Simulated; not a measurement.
# Which axis? Three views of SnBr₂

SnBr₂, orthorhombic, space group Pnma (No. 62), a = 8.080 Å, b = 4.154 Å and c = 10.910 Å. The picture shows the structure after relaxing cell and atoms with PBEsol.

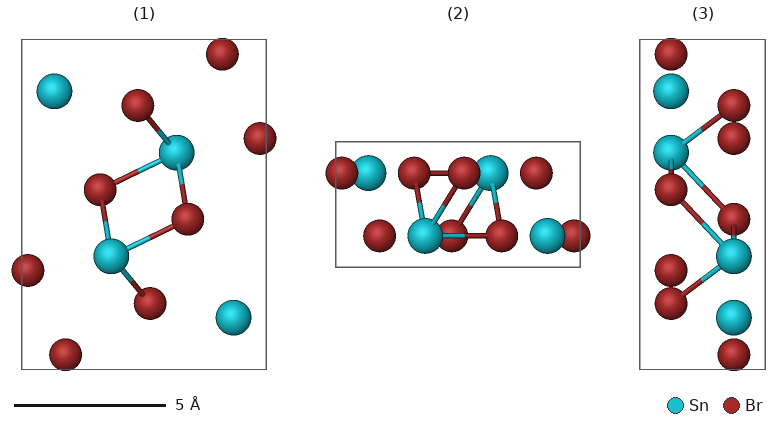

**Panel (1) looks down which axis?** Down b: its outline is spanned by a and c (8.08 by 10.91 Å), which the scale bar confirms.

**Panel (2) looks down which axis?** Down c: its outline is spanned by a and b (8.08 by 4.15 Å), which the scale bar confirms.

**Panel (3) looks down which axis?** Down a: its outline is spanned by b and c (4.15 by 10.91 Å), which the scale bar confirms.

Whether SnBr₂ takes this structure at room conditions isn't tested here.

Measured cost: 46 s on 4 threads of Intel Xeon 6975P-C (Granite Rapids), shared host (cell relaxation, PBEsol, SnBr2, 12 atoms, k-mesh 3×6×3, cutoff 420 eV).
